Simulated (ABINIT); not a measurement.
## CeH2: optical-spectrum calculation (part 1 of 2)

- system: CeH2 (Fm-3m, 3 atoms in the cell)
- method: Kohn-Sham DFT of a periodic cell, PBE, PseudoDojo NC SR PBE v0.4 lanthanides 3+ (4f in core; v0.4.1 standard for the other elements), spin-polarised (ABINIT 10.8.3)

The structure derives from an entry of the Crystallography Open Database.

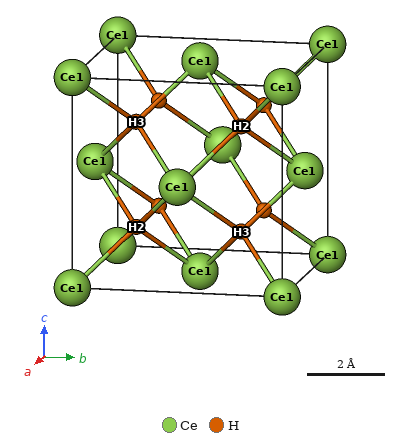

The structure as given in the input (ball-and-stick view of the cell 4 times as large as that of the calculation, set on its symmetry axes, seen slightly off an axis; atoms are numbered from 1 in the order of the input). Near neighbours in the crystal (not all of them lie inside the picture): Ce has 8 H at 2.42 Å; H has 4 Ce at 2.42 Å.

The input
```
ndtset 3

pp_dirpath "./"
pseudos "Ce.upf, H.upf"

acell 3*1.0 Angstrom
rprim
     0.0000000000     2.7950000000     2.7950000000
     2.7950000000     0.0000000000     2.7950000000
     2.7950000000     2.7950000000     0.0000000000
ntypat 2
znucl 58 1
natom 3
typat 1 2 2
xred
            0.0            0.0            0.0
            3/4            3/4            3/4
            1/4            1/4            1/4

ecut 32.0

ngkpt 6 6 6
nshiftk 4
shiftk
     0.5000000000     0.5000000000     0.5000000000
     0.5000000000     0.0000000000     0.0000000000
     0.0000000000     0.5000000000     0.0000000000
     0.0000000000     0.0000000000     0.5000000000
istwfk *1

ixc 11

occopt 3
tsmear 0.00183747

nsppol 2
spinat
     0.0000000000     0.0000000000     1.0000000000
     0.0000000000     0.0000000000     0.0000000000
     0.0000000000     0.0000000000     0.0000000000

nstep 80

iomode 3
prteig 0
prtebands 0

nband1 14
tolvrs1 1.0e-12
prtden1 1
prtwf1 0
kptopt1 1

iscf2 -3
getden2 1
nband2 16
nbdbuf2 4
tolwfr2 1.0e-12
nstep2 120
prtden2 0
kptopt2 1

optdriver3 8
wfk_task3 "wfk_optics_fullbz"
getwfk3 2
nband3 12
kptopt3 1
prtevk3 1
inclvkb3 2
```

File optic.abi
```
&FILES
 ddkfile_1 = 'runo_DS3_1_EVK.nc',
 ddkfile_2 = 'runo_DS3_2_EVK.nc',
 ddkfile_3 = 'runo_DS3_3_EVK.nc',
 wfkfile = 'runo_DS3_WFK.nc'
/
&PARAMETERS
 broadening = 0.005512,
 domega = 0.002,
 maxomega = 0.8,
 scissor = 0.000000,
 tolerance = 0.002
/
&COMPUTATIONS
 num_lin_comp = 1,
 lin_comp = 11,
 num_nonlin_comp = 0
/
```

Machine: 1 thread of Arm Neoverse V1, 24 GiB of memory available, shared host.

Launch command:
```bash
abinit run.abi > log 2>&1
optic optic.abi > optic.log 2>&1
```

Output
```
.Version 10.8.3 of ABINIT
 DATASET    1 : space group Fm -3 m (#225); Bravais cF (face-center cubic)
================================================================================
 Values of the parameters that define the memory need for DATASET  1.
     intxc =       0    ionmov =       0      iscf =       7    lmnmax =       7
     lnmax =       7     mgfft =      40  mpssoang =       4    mqgrid =    3001
     natom =       3  nloc_mem =       1    nspden =       2   nspinor =       1
    nsppol =       2      nsym =      48    n1xccc =    2501    ntypat =       2
    occopt =       3   xclevel =       2
       mpw =        2586          nfft =       64000          nkpt =          28
================================================================================
================================================================================

 DATASET    2 : space group Fm -3 m (#225); Bravais cF (face-center cubic)
================================================================================
 Values of the parameters that define the memory need for DATASET  2.
     intxc =       0    ionmov =       0      iscf =      -3    lmnmax =       7
     lnmax =       7     mgfft =      40  mpssoang =       4    mqgrid =    3001
     natom =       3  nloc_mem =       1    nspden =       2   nspinor =       1
    nsppol =       2      nsym =      48    n1xccc =    2501    ntypat =       2
    occopt =       3   xclevel =       2
       mpw =        2586          nfft =       64000          nkpt =          28
================================================================================
================================================================================

 DATASET    3 : space group Fm -3 m (#225); Bravais cF (face-center cubic)
================================================================================
 Values of the parameters that define the memory need for DATASET  3.
     intxc =       0    ionmov =       0      iscf =       7    lmnmax =       7
     lnmax =       7     mgfft =      40  mpssoang =       4    mqgrid =    3001
     natom =       3  nloc_mem =       1    nspden =       2   nspinor =       1
    nsppol =       2      nsym =      48    n1xccc =    2501    ntypat =       2
    occopt =       3   xclevel =       2
       mpw =        2586          nfft =       64000          nkpt =          28
================================================================================
================================================================================

--------------------------------------------------------------------------------
------------- Echo of variables that govern the present computation ------------
--------------------------------------------------------------------------------
 -outvars: echo values of preprocessed input variables --------
            acell      1.8897261259E+00  1.8897261259E+00  1.8897261259E+00 Bohr
              amu      1.40115000E+02  1.00794000E+00
             ecut      3.20000000E+01 Hartree
           getden1          0
           getden2          1
           getden3          0
           getwfk1          0
           getwfk2          0
           getwfk3          2
             iscf1          7
             iscf2         -3
             iscf3          7
              ixc          11
           jdtset        1    2    3
         kptrlatt        6   -6    6     -6    6    6     -6   -6    6
          kptrlen      6.33814143E+01
            natom           3
            nband1         14
            nband2         16
            nband3         12
           nbdbuf1          0
           nbdbuf2          4
           nbdbuf3          0
           ndtset           3
            ngfft          40      40      40
             nkpt          28
           nspden           2
           nsppol           2
            nstep1         80
            nstep2        120
            nstep3         80
             nsym          48
           ntypat           2
           occopt           3
        optdriver1          0
        optdriver2          0
        optdriver3          8
           prtden1          1
           prtden2          0
           prtden3          1
        prtebands           0
           prteig           0
           prtevk1          0
           prtevk2          0
           prtevk3          1
            prtwf1          0
            prtwf2          1
            prtwf3          1
            rprim      0.0000000000E+00  2.7950000000E+00  2.7950000000E+00
                       2.7950000000E+00  0.0000000000E+00  2.7950000000E+00
                       2.7950000000E+00  2.7950000000E+00  0.0000000000E+00
           shiftk      5.00000000E-01  5.00000000E-01  5.00000000E-01
          spgroup         225
           spinat      0.0000000000E+00  0.0000000000E+00  1.0000000000E+00
                       0.0000000000E+00  0.0000000000E+00  0.0000000000E+00
                       0.0000000000E+00  0.0000000000E+00  0.0000000000E+00
           tolvrs1     1.00000000E-12
           tolvrs2     0.00000000E+00
           tolvrs3     0.00000000E+00
           tolwfr1     0.00000000E+00
           tolwfr2     1.00000000E-12
           tolwfr3     0.00000000E+00
           tsmear      1.83747000E-03 Hartree
            typat      1  2  2
         wfk_task1          0
         wfk_task2          0
         wfk_task3          7
           xangst      0.0000000000E+00  0.0000000000E+00  0.0000000000E+00
                       4.1925000000E+00  4.1925000000E+00  4.1925000000E+00
                       1.3975000000E+00  1.3975000000E+00  1.3975000000E+00
            xcart      0.0000000000E+00  0.0000000000E+00  0.0000000000E+00
                       7.9226767829E+00  7.9226767829E+00  7.9226767829E+00
                       2.6408922610E+00  2.6408922610E+00  2.6408922610E+00
             xred      0.0000000000E+00  0.0000000000E+00  0.0000000000E+00
                       7.5000000000E-01  7.5000000000E-01  7.5000000000E-01
                       2.5000000000E-01  2.5000000000E-01  2.5000000000E-01
            znucl       58.00000    1.00000

================================================================================

 chkinp: Checking input parameters for consistency, jdtset=   1.

 chkinp: Checking input parameters for consistency, jdtset=   2.

 chkinp: Checking input parameters for consistency, jdtset=   3.

================================================================================
== DATASET  1 ==================================================================

--- !DatasetInfo
iteration_state: {dtset: 1, }
dimensions: {natom: 3, nkpt: 28, mband: 14, nsppol: 2, nspinor: 1, nspden: 2, mpw: 2586, }
cutoff_energies: {ecut:  32.0, pawecutdg:  -1.0, }
electrons: {nelect:   1.30000000E+01, charge:   0.00000000E+00, occopt:   3.00000000E+00, tsmear:   1.83747000E-03, }
meta: {optdriver: 0, ionmov: 0, optcell: 0, iscf: 7, paral_kgb: 0, }
...

 Exchange-correlation functional for the present dataset will be:
  GGA: Perdew-Burke-Ernzerhof functional - ixc=11
  J.P.Perdew, K.Burke, M.Ernzerhof, PRL 77, 3865 (1996)

 Real(R)+Recip(G) space primitive vectors, cartesian coordinates (Bohr,Bohr^-1):
 R(1)=  0.0000000  5.2817845  5.2817845  G(1)= -0.0946650  0.0946650  0.0946650
 R(2)=  5.2817845  0.0000000  5.2817845  G(2)=  0.0946650 -0.0946650  0.0946650
 R(3)=  5.2817845  5.2817845  0.0000000  G(3)=  0.0946650  0.0946650 -0.0946650
 Unit cell volume ucvol=  2.9469450E+02 bohr^3
 Angles (23,13,12)=  6.00000000E+01  6.00000000E+01  6.00000000E+01 degrees

 getcut: wavevector=  0.0000  0.0000  0.0000  ngfft=  40  40  40
         ecut(hartree)=     32.000   => boxcut(ratio)=   2.10293

--- Pseudopotential description ------------------------------------------------
- pspini: atom type   1  psp file is ./Ce.upf
  58.00000  11.00000  180302                  znucl, zion, pspdat
12 -101130 3 -1 1804                          pspcod,pspxc,lmax,lloc,mmax
     nproj     2     2     2     1

- pspini: atom type   2  psp file is ./H.upf
   1.00000   1.00000  171031                  znucl, zion, pspdat
12 -101130 1 -1 1166                          pspcod,pspxc,lmax,lloc,mmax
     nproj     2     1     0     0

   4.88577940E+02                                ecore*ucvol(ha*bohr**3)
--------------------------------------------------------------------------------

================================================================================

--- !BeginCycle
iteration_state: {dtset: 1, }
solver: {iscf: 7, nstep: 80, nline: 4, wfoptalg: 0, }
tolerances: {tolvrs: 1.00E-12, }
...

     iter   Etot(hartree)      deltaE(h)  residm     vres2   difmagsph maxmagsph
 ETOT  1  -36.932125845696    -3.693E+01 5.696E-02 2.202E+02 4.294E-02 4.294E-02
 ETOT  2  -36.963370778287    -3.124E-02 2.397E-03 5.022E+00 2.290E-02 2.004E-02
 ETOT  3  -36.963767758473    -3.970E-04 1.095E-03 3.104E-01 9.177E-03 1.086E-02
 ETOT  4  -36.963797969384    -3.021E-05 1.732E-04 3.840E-02 7.203E-03 3.659E-03
 ETOT  5  -36.963803417152    -5.448E-06 1.523E-04 1.043E-02 2.437E-03 1.222E-03
 ETOT  6  -36.963804827963    -1.411E-06 3.088E-05 1.276E-03 1.125E-03 9.712E-05
 ETOT  7  -36.963804932994    -1.050E-07 2.492E-05 4.320E-05 1.683E-04 7.117E-05
 ETOT  8  -36.963804936607    -3.613E-09 5.217E-06 1.258E-06 5.902E-05 1.215E-05
 ETOT  9  -36.963804936689    -8.189E-11 4.045E-06 2.707E-08 1.527E-05 3.115E-06
 ETOT 10  -36.963804936691    -2.565E-12 9.146E-07 9.130E-10 2.431E-06 6.838E-07
 ETOT 11  -36.963804936692    -1.350E-13 6.635E-07 1.690E-11 6.561E-07 2.773E-08
 ETOT 12  -36.963804936693    -1.009E-12 1.592E-07 6.094E-13 2.094E-08 0.000E+00

 At SCF step   12       vres2   =  6.09E-13 < tolvrs=  1.00E-12 =>converged.

 Cartesian components of stress tensor (hartree/bohr^3)
  sigma(1 1)= -5.70236573E-05  sigma(3 2)=  0.00000000E+00
  sigma(2 2)= -5.70236573E-05  sigma(3 1)=  0.00000000E+00
  sigma(3 3)= -5.70236573E-05  sigma(2 1)=  0.00000000E+00

--- !ResultsGS
iteration_state: {dtset: 1, }
comment   : Summary of ground state results
lattice_vectors:
- [  0.0000000,   5.2817845,   5.2817845, ]
- [  5.2817845,   0.0000000,   5.2817845, ]
- [  5.2817845,   5.2817845,   0.0000000, ]
lattice_lengths: [   7.46957,    7.46957,    7.46957, ]
lattice_angles: [ 60.000,  60.000,  60.000, ] # degrees, (23, 13, 12)
lattice_volume:   2.9469450E+02
convergence: {deltae: -1.009E-12, res2:  6.094E-13, residm:  1.592E-07, diffor: null, }
etotal    :  -3.69638049E+01
entropy   :   0.00000000E+00
fermie    :   2.19530409E-01
cartesian_stress_tensor: # hartree/bohr^3
- [ -5.70236573E-05,   0.00000000E+00,   0.00000000E+00, ]
- [  0.00000000E+00,  -5.70236573E-05,   0.00000000E+00, ]
- [  0.00000000E+00,   0.00000000E+00,  -5.70236573E-05, ]
pressure_GPa:   1.6777E+00
xred      :
- [  0.0000E+00,   0.0000E+00,   0.0000E+00, Ce]
- [  7.5000E-01,   7.5000E-01,   7.5000E-01,  H]
- [  2.5000E-01,   2.5000E-01,   2.5000E-01,  H]
cartesian_forces: # hartree/bohr
- [ -0.00000000E+00,  -0.00000000E+00,  -0.00000000E+00, ]
- [ -0.00000000E+00,  -0.00000000E+00,  -0.00000000E+00, ]
- [ -0.00000000E+00,  -0.00000000E+00,  -0.00000000E+00, ]
force_length_stats: {min:   0.00000000E+00, max:   0.00000000E+00, mean:   0.00000000E+00, }
...

 Integrated electronic and magnetization densities in atomic spheres:
 ------------------------------------------------------------------------------------------------------------
 Radius=ratsph(iatom), smearing ratsm=  0.0000. Diff(up-dn)=approximate z local magnetic moment.
    Atom    Radius    up_density   dn_density  Total(up+dn)  Diff(up-dn)
    1 Ce   2.00000     3.096789     3.096789      6.193578     0.000000
    2  H   2.00000     0.676912     0.676912      1.353824    -0.000000
    3  H   2.00000     0.676912     0.676912      1.353824    -0.000000
```
